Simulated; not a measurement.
Run report: Ba$_{6}$Al$_{5}$Si$_{6}$H$_{6}$ (charge −3), single-point calculation (part 1 of 2)

System: Ba$_{6}$Al$_{5}$Si$_{6}$H$_{6}$ (defect cell, 23 atoms in the cell, total charge −3).
Method: DFT PBEsol, scalar-relativistic, plane waves, PAW, no spin polarisation.

The structure derives from a Materials Project entry. It belongs to a series of runs on one base structure; here: half-way along the straight path, unrelaxed. Figures and captions count atoms from 1; the log counts them from 0 in places.

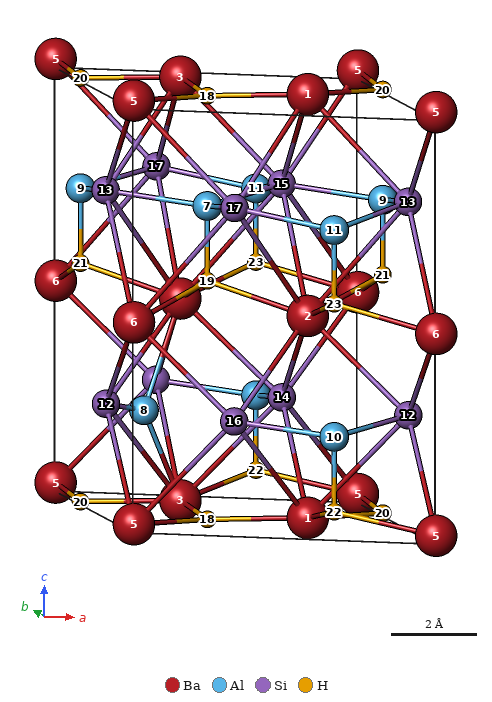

The structure (ball-and-stick view of the cell of the calculation, seen slightly off an axis; atoms are numbered from 1 in the order of the input).

Input
```yaml
crystal:
  lattice:
    - [6.4488449253, -3.7232423536, 0.0]
    - [0.0, 7.4464847071, 0.0]
    - [0.0, 0.0, 10.1480532282]
  atoms:
    - { symbol: Ba, position: [0.6666664933, 0.3373705802, 0.0201798488] }
    - { symbol: Ba, position: [0.6666667378, 0.3378051071, 0.4966947832] }
    - { symbol: Ba, position: [0.3292960864, 0.6626292464, 0.0201798488] }
    - { symbol: Ba, position: [0.3288615596, 0.662194964, 0.4966947832] }
    - { symbol: Ba, position: [0.0040374203, 1.734e-07, 0.0201798488] }
    - { symbol: Ba, position: [0.0044717027, -7.11e-08, 0.4966947832] }
    - { symbol: Al, position: [0.3333333333, 0.3333333333, 0.7475743861] }
    - { symbol: Al, position: [0.1666666667, 0.5, 0.2444224086] }
    - { symbol: Al, position: [0.0, 0.6666666667, 0.7475747041] }
    - { symbol: Al, position: [0.6666666667, 1.0, 0.2444224086] }
    - { symbol: Al, position: [0.6666666667, 1.0, 0.7325673902] }
    - { symbol: Si, position: [0.9974248983, 0.33075831, 0.271831213] }
    - { symbol: Si, position: [0.9959700434, 0.3293033428, 0.7758127881] }
    - { symbol: Si, position: [0.666666745, 0.6692417683, 0.271831213] }
    - { symbol: Si, position: [0.6666666327, 0.6706966232, 0.7758127881] }
    - { symbol: Si, position: [0.3359083567, -7.83e-08, 0.271831213] }
    - { symbol: Si, position: [0.3373633239, 3.4e-08, 0.7758127881] }
    - { symbol: H, position: [0.3333333333, 0.3333333333, 0.0079372089] }
    - { symbol: H, position: [0.3333333333, 0.3333333333, 0.5708513663] }
    - { symbol: H, position: [0.0, 0.6666666667, 0.0079368967] }
    - { symbol: H, position: [0.0, 0.6666666667, 0.5708517504] }
    - { symbol: H, position: [0.6666666667, 1.0, 0.0677107323] }
    - { symbol: H, position: [0.6666666667, 1.0, 0.5588216075] }
total_charge: -3
basis:
  ecutwfc: 420
kpoints:
  mp_grid: { grid: [3, 3, 2] }
hamiltonian:
  xc: pbesol
scf:
  occupations: { method: gaussian, width: 0.05 }
output:
  forces: true
  stress: true
  eigenvalues: true
  write_density: true
  write_potential: true
  elf: true
  volumetric_format: npy
```

Run as:
```bash
dft run input.yaml --threads 4 --pin off --max-ram 9216MiB --backend cpu --events-out ev --progress --plain --runs-dir out
```

The program's output
```
Warning: the atoms were moved onto the symmetric positions of the space group found under crystal.symmetry.tolerance 1.0e-5 (fractional; no operation is sought that the atoms, as they stand in a round, miss by more than twice it, and no atom is moved by as much as it), and the run uses the moved positions. Before a round's move an operation carried an atom to 3.90e-6 Å from where it should land, the largest such distance. Atom 18 (counting from 0) moved farthest, by 1.95e-6 Å; the longest move in fractions of the cell, of whichever atom, is 0.01 of the tolerance, in 1 round. To run the atoms as typed, lower crystal.symmetry.tolerance until the operations that they miss are no longer found, or set crystal.symmetry.detect: false (a key that needs symmetry detection or time reversal refuses this as the deck is read). The positions used, in the order of the run's atom list: position: [0.6666666666833333, 0.3373706669166666, 0.0201798488]; position: [0.6666666666833333, 0.3378050715666667, 0.4966947832]; position: [0.32929599973333334, 0.6626293330666667, 0.0201798488]; position: [0.3288615951333333, 0.6621949284666667, 0.4966947832]; position: [0.004037333583333293, 1.6666674118237337e-11, 0.0201798488]; position: [0.004471738233333354, 1.666658705759698e-11, 0.4966947832]; position: [0.3333333333333333, 0.3333333333166667, 0.7475745451]; position: [0.1666666666833333, 0.5000000000166667, 0.2444224086]; position: [-1.666674122460557e-11, 0.6666666666666667, 0.7475745451]; position: [0.6666666666833333, 1.0000000000166667, 0.2444224086]; position: [0.6666666666833333, 1.0000000000166667, 0.7325673902]; position: [0.9974249374833333, 0.33075827081666676, 0.271831213]; position: [0.9959700264333333, 0.3293033597666667, 0.7758127881]; position: [0.6666666666833333, 0.6692417291666667, 0.271831213]; position: [0.6666666666833333, 0.6706966402166668, 0.7758127881]; position: [0.3359083958333333, 1.666668318789556e-11, 0.271831213]; position: [0.3373633068833333, 1.6666661806487718e-11, 0.7758127881]; position: [0.3333333333333333, 0.3333333333166667, 0.007937052800000002]; position: [0.3333333333333333, 0.3333333333166667, 0.57085155835]; position: [-1.666674122460557e-11, 0.6666666666666667, 0.007937052800000002]; position: [-1.666674122460557e-11, 0.6666666666666667, 0.57085155835]; position: [0.6666666666833333, 1.0000000000166667, 0.0677107323]; position: [0.6666666666833333, 1.0000000000166667, 0.5588216075]; The lattice was moved too: crystal.lattice keeps the space group found at crystal.symmetry.tolerance 1.0e-5 only nearly: the operation that it misses by the most changes a squared length by the fraction 2.36e-11. The run uses the lattice that is a stretch of the typed one, with no rotation, onto the one that keeps every operation to a double's rounding (on a very oblique basis the stretch itself rounds by more); the deck's lattice vector that moved farthest moved by 4.40e-11 Å. To run the lattice as typed, set crystal.symmetry.detect: false, as for the atoms. crystal.lattice made exact, in Å and degrees: [[6.4488449252560285, -3.7232423536, 0.0], [2.198587119005937e-11, 7.44648470713808, 0.0], [0.0, 0.0, 10.1480532282]]. Pasted over the deck's crystal.lattice, beside positions in fractional coordinates, it runs the same cell (given as lengths and angles, that cell in the form's own orientation, a rigid turn of the misfit's size from the one run here, for which a checkpoint.post_process_only pass over this run's state can be refused: where this run relaxes nothing, give such a pass this deck's own crystal.lattice, as typed; behind a relaxation, as crystal.lattice, the state's own cell, identity.cell in its checkpoint.json), and a matrix so pasted ends this notice, except on a very skew basis of the lattice, where the rounding of the pasted numbers themselves can read as a misfit: the cell is then moved again, and that move is told again. The lattice as run is in this notice's lattice.as_run_ang field (Run.prep()["deck_notices"] in Python, the deck_notice line of an events file, deck_notices of dft run --dry-run=json, or deck_notices in record.json in the deck's checkpoint.write directory).
Engine: dft, x86_64-unknown-linux-gnu
Pseudopotentials: kind: paw
Pseudopotential: Ba, paw, valence charge 10, recommended cutoff 420 eV (normal), Ba.paw
Pseudopotential: Al, paw, valence charge 3, recommended cutoff 420 eV (normal), Al.paw
Pseudopotential: Si, paw, valence charge 4, recommended cutoff 420 eV (normal), Si.paw
Pseudopotential: H, paw, valence charge 1, recommended cutoff 420 eV (normal), H.paw
Functional definition: PBEsol
  exchange = pbesol_x
  correlation = pbesol_c
Crystal: 23 atoms, lattice volume = 487.322 Å³
Basis set: ecut = 420 eV, 9477 PW (Γ), exchange–correlation on 100×100×144 points (8 copies of the dense FFT grid, shifted against one another)
Bands: 77, of which v1, the nominal top of the filled ones, is band 54 counted from 1 (53 counted from 0)
Symmetry: 2 space group operations
Space group: Cm (ITA 8), of the structure as read, at distance tolerance 7.9e-5 Å
k-points: 8 of 18 (time reversal used)
Non-local potential: Ba, projectors of the file, l = 0: 3, l = 1: 2, l = 2: 2, l = 3: 2
Non-local potential: Al, projectors of the file, l = 0: 2, l = 1: 2, l = 2: 1
Non-local potential: Si, projectors of the file, l = 0: 2, l = 1: 2, l = 2: 2
Non-local potential: H, projectors of the file, l = 0: 2, l = 1: 1
PAW form: soft (Blöchl's): semilocal exchange-correlation on the pseudo side does not see the compensation charge
PAW frozen core: Ba, regenerated for the run's functional, and the local potential with it (the file was generated under x = pbe(κ = 0.804, μ = 0.2195149727645171), c = pbe(β = 0.06672455060314922))
PAW frozen core: Al, regenerated for the run's functional, and the local potential with it (the file was generated under x = pbe(κ = 0.804, μ = 0.2195149727645171), c = pbe(β = 0.06672455060314922))
PAW frozen core: Si, regenerated for the run's functional, and the local potential with it (the file was generated under x = pbe(κ = 0.804, μ = 0.2195149727645171), c = pbe(β = 0.06672455060314922))
PAW one-centre angular grid: Ba, 194 points (default); XC on 64 Gauss nodes
PAW one-centre angular grid: Al, 110 points (default); XC on 64 Gauss nodes
PAW one-centre angular grid: Si, 110 points (default); XC on 64 Gauss nodes
PAW one-centre angular grid: H, 110 points (default); XC on 64 Gauss nodes
Initial density: superposition of atomic densities (neutral atoms scaled as one to the charged cell's electrons: chi_scale 0, normalization atom), corrected by the library's trained network
Initial wavefunctions: pseudopotential atomic-orbital guess
Functional: x = pbesol(κ = 0.804, μ = 0.12345679012345678), c = pbesol(β = 0.046)
SCF iter   1: F=—  HF=-41585.433103 eV  |F-HF|=—  |Δ(HF+E_count)|=         —  Δρ=1.71e-2  dr2=4.77e0  ethr=1.77e-3  ⟨swp⟩=13.8  Hψ=4498  notcnv=0  defer=32
preconditioner: auto → Resta (q_TF=auto, 2.122 Å⁻¹)  ε∞=4.0  [insulator: Δε(μ)=0.661 eV  Ē_g=9.547 eV  σ=0.050 eV  W_gap=1.00  n_scr=96 (ndim 8)  ℏωp=16.5 eV  f_vac=0.000  D(μ)=0.00/eV (n_scr^D=0)  ε∞_Penn≈4.0]
SCF iter   2: F=—  HF=-41584.198970 eV  |F-HF|=—  |Δ(HF+E_count)|=    1.23e0  Δρ=7.64e-3  dr2=6.07e-1  ethr=1.77e-3  ⟨swp⟩=3.9  Hψ=1317  notcnv=0  defer=142
SCF iter   3: F=—  HF=-41583.979742 eV  |F-HF|=—  |Δ(HF+E_count)|=   2.19e-1  Δρ=2.60e-3  dr2=6.60e-2  ethr=5.62e-4  ⟨swp⟩=3.6  Hψ=1094  notcnv=0  defer=137
SCF iter   4: F=—  HF=-41583.961545 eV  |F-HF|=—  |Δ(HF+E_count)|=   1.82e-2  Δρ=7.11e-4  dr2=6.83e-3  ethr=6.11e-5  ⟨swp⟩=2.0  Hψ=858  notcnv=0  defer=137
SCF iter   5: F=—  HF=-41583.961530 eV  |F-HF|=—  |Δ(HF+E_count)|=   1.56e-5  Δρ=2.95e-4  dr2=3.50e-3  ethr=6.32e-6  ⟨swp⟩=2.0  Hψ=637  notcnv=0  defer=137
SCF iter   6: F=—  HF=-41583.961209 eV  |F-HF|=—  |Δ(HF+E_count)|=   3.21e-4  Δρ=1.04e-4  dr2=7.63e-5  ethr=3.24e-6  ⟨swp⟩=2.0  Hψ=617  notcnv=0  defer=137
SCF iter   7: F=—  HF=-41583.961340 eV  |F-HF|=—  |Δ(HF+E_count)|=   1.31e-4  Δρ=2.43e-5  dr2=6.19e-6  ethr=7.06e-8  ⟨swp⟩=2.2  Hψ=827  notcnv=0  defer=137
SCF iter   8: F=—  HF=-41583.961341 eV  |F-HF|=—  |Δ(HF+E_count)|=   9.97e-7  Δρ=5.96e-6  dr2=4.41e-7  ethr=5.74e-9  ⟨swp⟩=2.0  Hψ=704  notcnv=0  defer=137
SCF iter   9: F=-41583.961341 eV  HF=-41583.961341 eV  |F-HF|=1.99e-8  |Δ(HF+E_count)|=   1.71e-8  Δρ=1.63e-6  dr2=3.73e-8  ethr=9.26e-11  ⟨swp⟩=23.9  Hψ=6495  notcnv=0
SCF 1 converged in 9 iterations: F = -41583.961341 eV  dr2 = 3.73e-8
  greatest PAW one-centre occupation: 0.955 electrons in one spin orbital (limit 2), on the Ba atom at site 4 (counted from 0), in its partial waves of l = 0
SCF converged after 9 iterations
Free energy (F): -41583.961341 eV
Harris-Foulkes:  -41583.961341 eV  (|F-HF|=1.99e-8)
Internal energy: -41583.961176 eV  (E = F + TS)
E sigma→0 (E₀):  -41583.961259 eV
Entropy (-TS):   -0.000165 eV (-0.007 meV/atom)
Fermi energy:    7.564576 eV
--- Per-component energies (eV) ---
  E_band       = -236.724965
  E_kinetic    = 1493.156942
  E_local      = -1997.157373  (includes V_loc(G=0)·N_el)
  E_nonlocal   = 591.726808
  E_hartree    = 644.450384
  E_xc         = -1610.268709
  E_vxc        = -1348.929910  (∫ρ·V_xc dr)
  E_paw        = -36120.128653  (= ΣΔE_a)
  E_vpaw       = -264.415506  (= ΣTr[D̂ρ^β])
  E_aug_tail   = -0.006974  (compensation charges beyond the density's cutoff)
  E_ewald      = -4586.927259
  E_core_change = 1.193658  (= ΣΔE_core)
  E_smearing   = -0.000165  (= −TS)
  E_closure    = 0.000000  (closes the sum)
  E_deformation_potential = -44.008317  (in the stress; not in F)
  Σ components = -41583.961341   (vs F -41583.961341, Δ=0.00e0)
```

The PBEsol single point behind this (23 atoms in its input) took 13 s (wall time) on 4 threads (processor not recorded). The program was a development build.
